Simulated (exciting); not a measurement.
Consider MgSe, space group F-43m.

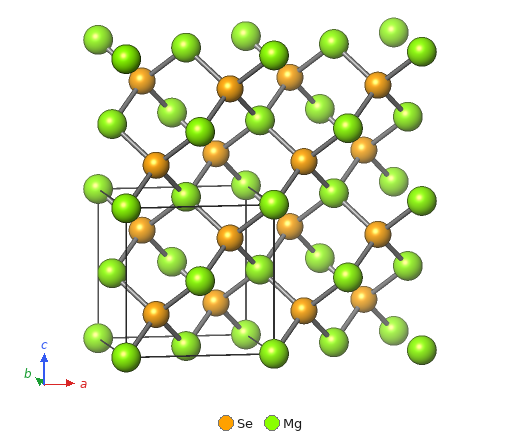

The structure (selenium orange, magnesium green). Bonds to atoms that aren't drawn are left out. 2×1×2 conventional cells are drawn. Some periodic images of atoms are drawn too.

```xyz
2
Lattice="0.0000 2.9689 2.9689 2.9689 0.0000 2.9689 2.9689 2.9689 0.0000" Properties=species:S:1:pos:R:3 pbc="T T T"
Se    4.4534    4.4534    4.4534
Mg    0.0000    0.0000    0.0000
```

Absorber: atom 2, with 4 Se at 2.57 Å (tetrahedral, site symmetry -43m). Method: exciting, all-electron LAPW+lo, LDA, exchange and screened direct term (singlet BSE), 5×5×5 shifted k points, 20 conduction bands, |G+q| up to 3 bohr⁻¹, full RPA screening with nempty = 43, Lorentzian half width 0.45 eV.

What does the Mg K spectrum look like, and is there a bound core exciton?

Bound core exciton? Undecided on this mesh: the first bright state (over 5 % of the brightest) lies at 0.39 eV from the Kohn–Sham onset and at -0.06 eV from the lowest bare transition of its own mesh; weaker or dark states reach down to -0.49 eV. Maxima (height): 0.6 eV (1.00), 2.9 eV (0.98), 6.8 eV (0.46), 10.1 eV (0.49) and 15.6 eV (0.32).

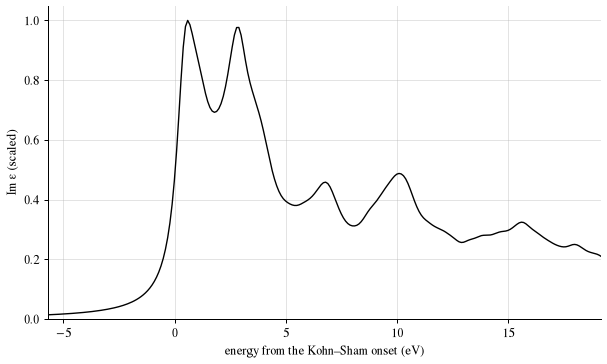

Energy from the Kohn–Sham onset, core level to the lowest empty state found on the meshes used; Im ε in relative units.

A mesh of 125 points doesn't converge binding energies. The kernel cutoff is low for a compact core orbital, so the effect of exchange is a lower bound. The zero comes from the unshifted 4×4×4 ground-state mesh; it is exact only where the band minimum lies on that mesh. The structure is a Materials Project entry, computed there, and may be a hypothetical form.

Measured cost of this study's runs, whether or not they are used above (exciting, LDA, LAPW, MgSe, 2 atoms), all on 4 MPI ranks of Arm Neoverse V2, shared host:

| run | k-mesh | empty bands | runs | wall time |
| --- | --- | --- | --- | --- |
| SCF | 4×4×4 | – | 2 | 10 to 12 s each |
| core-level BSE | 5×5×5 | 20 | 1 | 16 min |

Each time is that of one step. Some steps read the files of earlier runs, which need not all be listed here.

[Banner, clock and machine lines of the logs are left out without a mark of their own.]

[Logs are printed without paths, hosts, clocks, repeated set-up lines and the standing remarks that a program may print on its own settings, such as how far it seeks lower states.]

[Hosts, paths, dates, database ids (printed as entryN), source tags and the programs' standing remarks are cut or masked in the printed files.]
